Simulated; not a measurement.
# The substitutional impurity Au_Li in LiF (Fm-3m) at charge +1, part 2 of 2

Aim: the structure, spin and electronic states of Au_Li in LiF (Fm-3m) with charge +1. The model is a cell of 54 host atoms with 1 Li taken out and 1 Au put in.

Plane-wave PAW DFT, PBEsol; relaxation and single points of a defect supercell at fixed charge in a uniform background.

So far: The structure; Relaxing the atoms, PBEsol.

**2. Relaxing the atoms, PBEsol (continued)**

Level of this step: plane-wave PAW DFT, PBEsol; relaxation of all atoms of a defect supercell at fixed charge in a uniform background; PAW set soft_1.

Relaxation path:

| step | energy less that of the first step (eV) | largest force component (eV/Å) |
| --- | --- | --- |
| 1 | 0.0000 | 4.8034 |
| 2 | -2.1578 | 1.0752 |
| 3 | -2.1388 | 1.7762 |
| 4 | -2.5977 | 0.2602 |
| 5 | -2.6162 | 0.0936 |
| 6 | -2.6496 | 0.1771 |
| 7 | -2.6413 | 0.1467 |
| 8 | -2.6575 | 0.0380 |
| 9 | -2.6599 | 0.0141 |

Relaxation steps 3, 7 were tried and not accepted.

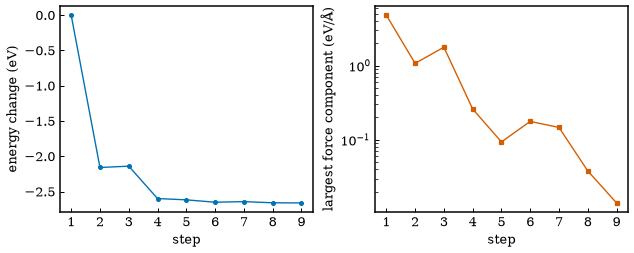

Energy and largest force along the relaxation.

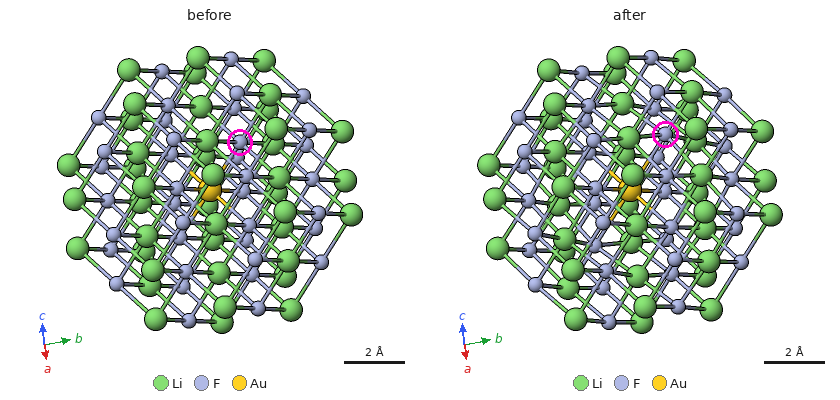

Before and after: the atoms that start within 5 Å of the centre. F34, which moves most, is ringed if it is among them.

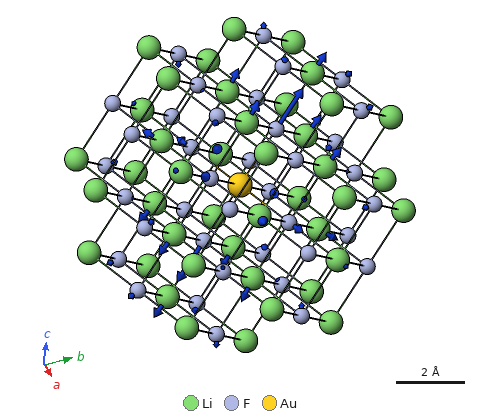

Displacements in the relaxation from the typed sites near the centre, exaggerated, the mean shift taken out; the longest in the cell stands for 0.34 Å.

The atoms that moved most (Å, from the sites as typed, ahead of the random displacement, the mean shift of all atoms taken out):

| atom | dx | dy | dz | length |
| --- | --- | --- | --- | --- |
| F34 | 0.341 | 0.005 | 0.005 | 0.341 |
| F44 | -0.341 | -0.006 | -0.004 | 0.341 |
| Li9 | -0.129 | 0.017 | -0.001 | 0.130 |
| Li13 | -0.128 | -0.001 | 0.018 | 0.130 |
| Li21 | 0.128 | -0.017 | 0.001 | 0.130 |
| Li35 | 0.128 | 0.000 | -0.017 | 0.129 |
| Li39 | 0.128 | 0.002 | 0.019 | 0.129 |
| Li45 | -0.127 | -0.002 | -0.020 | 0.129 |

The largest force component ends at 0.0141 eV/Å, within the tolerance of 0.02 eV/Å. The energy fell by 2.66 eV, counted from the randomly displaced start.

Neighbours of Au51 at the end:

| atom | distance (Å) |
| --- | --- |
| F32 | 2.106 |
| F46 | 2.106 |
| F28 | 2.107 |
| F50 | 2.107 |
| F44 | 2.344 |
| F34 | 2.344 |
| Li21 | 2.937 |
| Li35 | 2.937 |
| Li49 | 2.937 |
| Li13 | 2.937 |
| Li39 | 2.937 |
| Li9 | 2.938 |
| Li53 | 2.938 |
| Li45 | 2.938 |
| Li37 | 2.943 |
| Li33 | 2.943 |

**3. Single point on the relaxed structure**

Defect states can disperse in a cell of this size, so the energy is taken again at a 2×2×2 shifted mesh, on the relaxed structure. This run also reports how far each state near the gap is spread, and the spin density at the nuclei.

The sampling is now a 2×2×2 shifted mesh.

qp1_M1.point/input.yaml

```yaml
crystal:
  checkpoint: "../qp1_M1.relax.run"
  host: checkpoint
total_charge: 1
basis:
  ecutwfc: 420
  xc_grid: 2
hamiltonian:
  xc: pbesol
  pseudopotentials: { kind: paw, paw: { folder: soft_1 }, xc_functional: pbe }
kpoints:
  mp_grid: { grid: [2, 2, 2], shift: [0.5, 0.5, 0.5] }
magnetization:
  spin_polarized: true
  initial_magnetization: 1
  spin_locking: { lock_magnetization: hard }
scf:
  occupations: { method: fermi_dirac, width: 0.01 }
  max_iter: 60
output:
  forces: true
  eigenvalues: true
  charged_corrections:
    epsilon: 2.09
    static_epsilon: 9.46
    defect_position: [0.666667, 0.666667, 0.333333]
  eigenstates: { localisation: true }
  populations: true
  efg: {}
  band_densities: [{ bands: [v1, v1] }, { bands: [c1, c1] }]
  write_density: true
  write_potential: true
  volumetric_format: npy
checkpoint:
  read: "../qp1_M1.relax.run"
  write: "../qp1_M1.point.run"
  compress: false
  write_wavefunctions: false
  write_every: 100000
```

Run with:

```bash
$ dft run input.yaml --threads 4 --pin off --max-ram 7536MiB --backend cpu --events-out ev --progress --plain --runs-dir out
```

Numbers of over 12 decimals in the logs are rounded to 6 here.

Output:

```text
[...]
crystal.checkpoint: the structure is that of <dir>, a `relax` run, at its step 9: its result, under pbesol at a charge of 1 e; 54 atoms read, 0 with a starting moment; crystal.structure_sha256 for this input is
Au: output.efg is read without spin–orbit coupling, which moves field gradients at and beside such atoms by some per cent and up to a factor of two; PAW files take it under magnetization.noncollinear and magnetization.spin_orbit
[...]
Crystal: 54 atoms, lattice volume = 434.138 Å³
Basis set: ecut = 420 eV, 8441 PW (Γ), exchange–correlation on 120×120×120 points (8 copies of the dense FFT grid, shifted against one another)
Bands: 197, of which v1, the nominal top of the filled ones, is band 143 counted from 1 (142 counted from 0)
Symmetry: 1 space group operations
[...]
k-points: 4 of 8 (time reversal used)
[...]
Stability of the state it starts from, as read at its close in the collinear treatment: not read negative (Ritz values of 1 − χ₀K, real part plus size of imaginary part, from 1.0 to 1.1, by its mixing steps under no symmetry); [...]
Starting moments: Σ|m| = 1 μB on 54 of 54 sites; this step starts from the density that it was given
[...]
iter 1 solved again at ethr=7.17e-7 eV; its pass at ethr=3.10e-3 eV (dr2=2.04e-3 eV) is discarded
[...]
SCF iter   6: F=-39979.813236 eV  HF=-39979.813236 eV  |F-HF|=2.79e-9  |Δ(HF+E_count)|=   1.42e-7  Δρ=1.92e-6 (↑1.73e-6 ↓1.92e-6)  dr2=3.42e-8  dr2_m=7.68e-10  M=1.000 μB ∫|m|=1.107 μB  ethr=3.51e-11  ⟨swp⟩=17.5  Hψ=11036  notcnv=0
SCF 1 converged in 6 iterations: F = -39979.813236 eV  dr2 = 3.42e-8
[...]
SCF converged after 6 iterations
[...]
Magnetization: 1.0000 μB (143.0000 up, 142.0000 down)
Absolute magnetization: 1.1029 μB (∫|ρ↑−ρ↓|, with the PAW one-centre terms)
[...]
Per-site moments (μB) at R_I (Å): [(0.00146934, 0.799360), (0.000864227, 0.792124), (-7.5266164409799955e-6, 0.823848), [... 51 left out ...]
Free energy (F): -39979.813236 eV
[...]
Internal energy: -39979.813236 eV  (E = F + TS)
E sigma→0 (E₀):  -39979.813236 eV
Fermi energy:    4.435912 (↑ 5.959815, ↓ 4.435912) eV
[...]
--- Forces (eV/Å), atoms counted from 1 ---
  atom   1  Li     0.00178825    -0.00288496    -0.00378853
  atom   2  F     -0.00171746    -0.01110871    -0.00012124
  [... 6 atoms left out ...]
  atom   9  Li     0.01624338     0.00750890     0.00196714
  [... 3 atoms left out ...]
  atom  13  Li     0.01449926     0.00120673     0.00828023
  [... 14 atoms left out ...]
  atom  28  F      0.01006167     0.00524228    -0.01720134
  [... 3 atoms left out ...]
  atom  32  F      0.01512861    -0.01722810     0.00267388
  [... 1 atom left out ...]
  atom  34  F     -0.03342852    -0.01523084    -0.01288688
  [... 9 atoms left out ...]
  atom  44  F      0.03251655     0.01855559     0.01146066
  [... 1 atom left out ...]
  atom  46  F     -0.01162637     0.01905917    -0.00136012
  [... 2 atoms left out ...]
  atom  49  Li     0.01038234    -0.00859459     0.00038169
  atom  50  F     -0.00816976    -0.00710076     0.01470427
  atom  51  Au     0.00092891     0.00235806     0.00066627
  [... 3 atoms left out ...]
  max |Σ_I F_I| component: 7.09e-7 eV/Å
--- PAW observables at the nuclei: V_zz in 10²¹ V/m², potentials from the cell's mean, atoms counted from 1 ---
  [... 16 lines on atoms farther from the defect left out ...]
  atom   9  Li V_zz =    +0.094331   η = 0.1957   by run symmetry: allowed
            electrostatic potential = -167.681070 V   contact ρ = 93.002233 e/Å³   contact ρ_s (e/Å³): all electrons -0.000728, valence -0.000723
  [... 6 lines on atoms farther from the defect left out ...]
  atom  13  Li V_zz =    +0.094753   η = 0.1901   by run symmetry: allowed
[...]
atom  28  F  V_zz =   +10.934851   η = 0.0584   by run symmetry: allowed
[...]
atom  32  F  V_zz =   +10.994779   η = 0.0574   by run symmetry: allowed
[...]
atom  34  F  V_zz =    +1.687939   η = 0.0055   by run symmetry: allowed
[...]
atom  44  F  V_zz =    +1.684681   η = 0.0021   by run symmetry: allowed
[...]
atom  46  F  V_zz =   +10.979269   η = 0.0576   by run symmetry: allowed
[...]
atom  49  Li V_zz =    +0.094064   η = 0.2759   by run symmetry: allowed
[...]
atom  50  F  V_zz =   +10.935978   η = 0.0587   by run symmetry: allowed
[...]
atom  51  Au V_zz =   -42.605417   η = 0.0074   by run symmetry: allowed
[...]
--- Charged-cell corrections in eV (Makov–Payne, q = +1.000 e, ε = 2.090 of the electrons, 9.460 with the ions) ---
[...]
E_corr1          = +1.314032  (monopole, q²α_M/2εL)
  F Makov-Payne    = n/a  (the rows are of the electrons' constant alone; dft place-levels tells what screens the charge)
[...]
--- Band table (eV; the first three rows and the last of 8) ---
[...]
[... further k-points left out ...]
--- Löwdin populations: 54 sites ---
  site symbol       q [e]    m [muB]
     0     Li      2.2165     0.0006
     1      F      7.7180     0.0008
  [... 6 atoms left out ...]
     8     Li      2.2248    -0.0003
  [... 3 atoms left out ...]
    12     Li      2.2248    -0.0003
  [... 14 atoms left out ...]
    27      F      7.5965     0.0985
  [... 3 atoms left out ...]
    31      F      7.5958     0.0988
  [... 1 atom left out ...]
    33      F      7.6955    -0.0040
  [... 9 atoms left out ...]
    43      F      7.6955    -0.0040
  [... 1 atom left out ...]
    45      F      7.5960     0.0987
  [... 2 atoms left out ...]
    48     Li      2.2249    -0.0003
    49      F      7.5965     0.0985
    50     Au     17.8366     0.6019
  [... 3 atoms left out ...]
  spilling = 0.005616 (of n_electrons = 285.000000)
--- Band densities, each state counted as filled ---
  window                                       electrons  max residual (eV)  cut levels
  bands: [v1, v1]                    1.000000 + 1.000000             2.5e-4           0
  bands: [c1, c1]                    1.000000 + 1.000000             2.7e-4           0
```

Wall time 60 s (4 threads of Arm Neoverse V1, shared host); peak memory 2 GiB.

Reading the cycles: dr2 is the Hartree energy of the density residual (eV), the measure of convergence; HF is the Harris–Foulkes estimate of the energy, which meets the free energy F at convergence.

Under PBEsol at a 2×2×2 shifted mesh the largest force component on this structure is 0.03 eV/Å.

From eigenstates.tsv, first k-point; energies on the run's zero. The participation number counts the atoms that a state is spread over, of 54; bands count from 0.

| spin | band | energy (eV) | occupation | participation | largest share on | share |
| --- | --- | --- | --- | --- | --- | --- |
| down | 136 | 1.783 | 1.00 | 23.1 | F42 | 0.07 |
| down | 137 | 1.818 | 1.00 | 22.3 | F26 | 0.07 |
| down | 138 | 2.313 | 1.00 | 2.7 | Au51 | 0.58 |
| down | 139 | 2.427 | 1.00 | 2.5 | Au51 | 0.62 |
| down | 140 | 2.434 | 1.00 | 2.6 | Au51 | 0.61 |
| down | 141 | 4.110 | 1.00 | 2.6 | Au51 | 0.59 |
| down | 142 | 4.792 | 0.00 | 2.7 | Au51 | 0.58 |
| down | 143 | 8.141 | 0.00 | 6.9 | Au51 | 0.33 |
| down | 144 | 11.532 | 0.00 | 44.0 | Au51 | 0.06 |
| down | 145 | 11.867 | 0.00 | 21.9 | Au51 | 0.13 |
| down | 146 | 11.995 | 0.00 | 41.5 | Au51 | 0.07 |
| up | 137 | 1.812 | 1.00 | 22.5 | F26 | 0.07 |
| up | 138 | 2.128 | 1.00 | 3.1 | Au51 | 0.54 |
| up | 139 | 2.226 | 1.00 | 3.0 | Au51 | 0.56 |
| up | 140 | 2.237 | 1.00 | 3.2 | Au51 | 0.54 |
| up | 141 | 3.910 | 1.00 | 2.7 | Au51 | 0.57 |
| up | 142 | 3.960 | 1.00 | 3.0 | Au51 | 0.54 |
| up | 143 | 7.951 | 0.00 | 6.6 | Au51 | 0.34 |
| up | 144 | 11.518 | 0.00 | 44.1 | Au51 | 0.06 |
| up | 145 | 11.863 | 0.00 | 21.0 | Au51 | 0.14 |
| up | 146 | 11.975 | 0.00 | 42.2 | Au51 | 0.07 |
| up | 147 | 11.986 | 0.00 | 23.6 | Au51 | 0.11 |

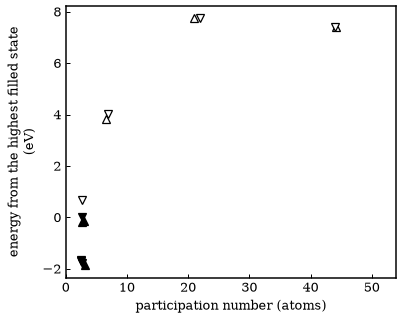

States next to the filling edge at the first k-point: energy against spread. Filled marks are occupied, open marks empty; triangles up and down are the spins.

Under PBEsol at the first k-point of a 2×2×2 shifted mesh, the highest filled state is spin down, spread over 3 of 54 atoms, and the lowest empty one, 0.68 eV above it, is spin down, spread over 3 of 54 atoms.

Löwdin populations of the atoms near the centre, and their excess over far atoms of the same element, which can also hold differences between inequivalent host sites (the log counts sites from 0):

| atom | distance from the centre (Å) | electrons | excess |
| --- | --- | --- | --- |
| Au51 | 0.01 | 17.837 | - |
| F32 | 2.11 | 7.596 | -0.122 |
| F46 | 2.11 | 7.596 | -0.122 |
| F50 | 2.11 | 7.596 | -0.122 |
| F28 | 2.11 | 7.596 | -0.122 |
| F44 | 2.34 | 7.695 | -0.023 |
| F34 | 2.35 | 7.695 | -0.023 |
| Li49 | 2.93 | 2.225 | 0.008 |

The largest moments in the atoms' spheres: Au51 0.55, F32 0.09, F46 0.09, F28 0.09, F50 0.09, F34 0.00 μB.

Contact couplings A = (2/3) μ0 ge μB gN μN ρs / (2S h), for each element's most abundant magnetic isotope:

| atom | isotope | distance from the centre (Å) | contact spin density (e/Å³) | A (MHz) |
| --- | --- | --- | --- | --- |
| F46 | 19F | 2.11 | 0.523 | 326.2 |
| F28 | 19F | 2.11 | 0.523 | 326.1 |
| F50 | 19F | 2.11 | 0.523 | 325.9 |
| F32 | 19F | 2.11 | 0.522 | 325.7 |
| Au51 | 197Au | 0.01 | -11.6 | -133.5 |
| F44 | 19F | 2.34 | -0.0548 | -34.2 |
| F34 | 19F | 2.35 | -0.0548 | -34.2 |
| F14 | 19F | 4.48 | 0.00534 | 3.3 |
| F10 | 19F | 4.48 | 0.00530 | 3.3 |
| F24 | 19F | 4.48 | 0.00517 | 3.2 |

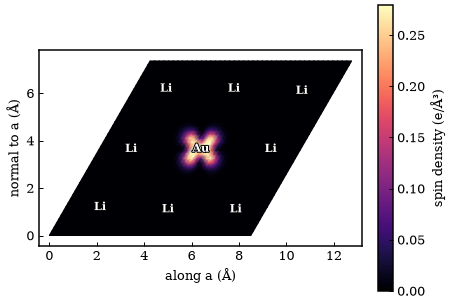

Spin density in the ac plane at fractional y = 0.667, through the centre, with atoms of Li and Au within 0.45 Å of it.

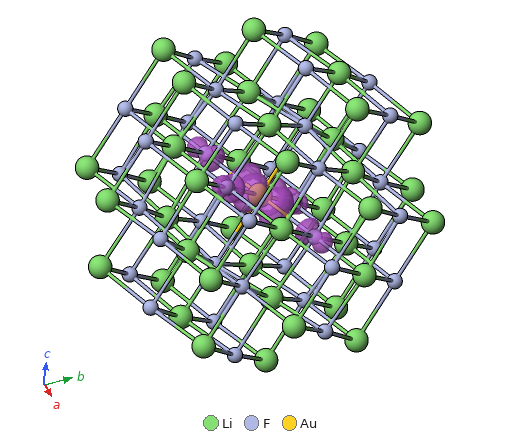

Surface of spin density = 0.076 e/Å³, which holds about 70 % of the integral of its size. Atoms within 5.5 Å of the centre are drawn.

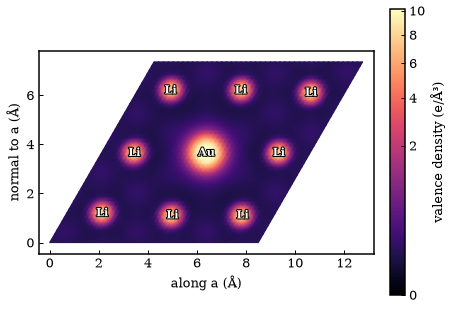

Valence density in the ac plane at fractional y = 0.667, through the centre, with atoms of Li and Au within 0.45 Å of it. It is the smooth field of the valence electrons, not physical close to the nuclei. The colour scale is stretched toward low values.

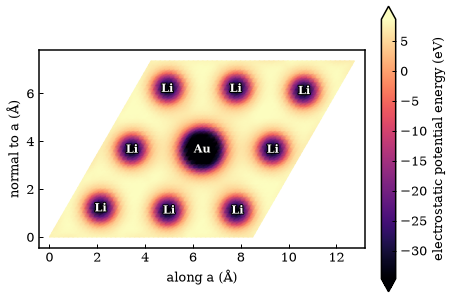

Electrostatic potential energy in the ac plane at fractional y = 0.667, through the centre, with atoms of Li and Au within 0.45 Å of it. With pseudopotentials it is smooth inside the atoms' cores, unlike the true potential.

From the caveats of place-levels on the PBEsol run of this state at a 2×2×2 shifted mesh, each cut to its opening words:

- charge +1 (1 μB): its alignment with the host at atomic sites is doubtful: the cell is too small to show whether the defect's potential has decayed: take a larger one

**4. Results**

```yaml
charge: +1
total_moment: 1.00 μB, locked in the input
energy_gained_in_the_first_finished_relaxation_of_this_state_as_set_up: 2.66 eV, from the randomly displaced start
largest_displacement_from_the_ideal_sites: 0.34 Å
neighbours_of_au51: F 2.11, F 2.11, F 2.11, F 2.11, F 2.34, F 2.34 Å
correction_by_place_levels_image_charge_and_alignment_pbesol: 1.10 eV
move_of_au51_off_its_site: 0.00 Å
highest_filled_state_at_the_first_k_point: spin down, spread over 3 of 54 atoms
lowest_empty_state_at_the_first_k_point: 0.68 eV above it, spin down, spread over 3 of 54 atoms
largest_moment_in_an_atom_s_sphere: 0.55 μB on Au51
largest_contact_hyperfine_coupling: 326 MHz (19F, F46)
```

In words: At charge +1 the cell relaxes by 2.66 eV from its start (a figure that depends in part on that start) in its first finished relaxation; after the last one (PBEsol) atoms stand up to 0.34 Å from the ideal sites; at the first k-point the highest filled state is spread over 3 of 54 atoms and the lowest empty one lies 0.68 eV above it. place-levels (PBEsol) holds charge +1 at 1 μB, and puts (+1/0) at 2.85 eV above the valence top, with a gap of 9.06 eV. The energy fell by 2.660 eV from the randomly displaced start; against the sites as typed, F34 ends farthest off, by 0.34 Å, once the mean shift is taken out. Against a neutral run at the same places, place-levels reads the difference in charge as narrow (0.98 Å where it is widest against the cell, wide from 1.20 Å); the carrier so read can be that of either run. Limits: the images are only 8.5 Å apart; PBEsol makes the gap too small and tends to spread out bound carriers; spin–orbit coupling, which can matter with heavy atoms, is left out.

[Logs are printed without paths, hosts, clocks, repeated set-up lines and the standing remarks that a program may print on its own settings, such as how far it seeks lower states.]

[Hosts, paths, dates, database ids (printed as entryN), source tags and the programs' standing remarks are cut or masked in the printed files.]

[A defect's name tells the site on which it was built; relaxed atoms can leave that site.]

[For some hosts the program warned that the k-mesh of the response run may be too coarse for force constants and the static dielectric constant; such warnings are not shown here.]
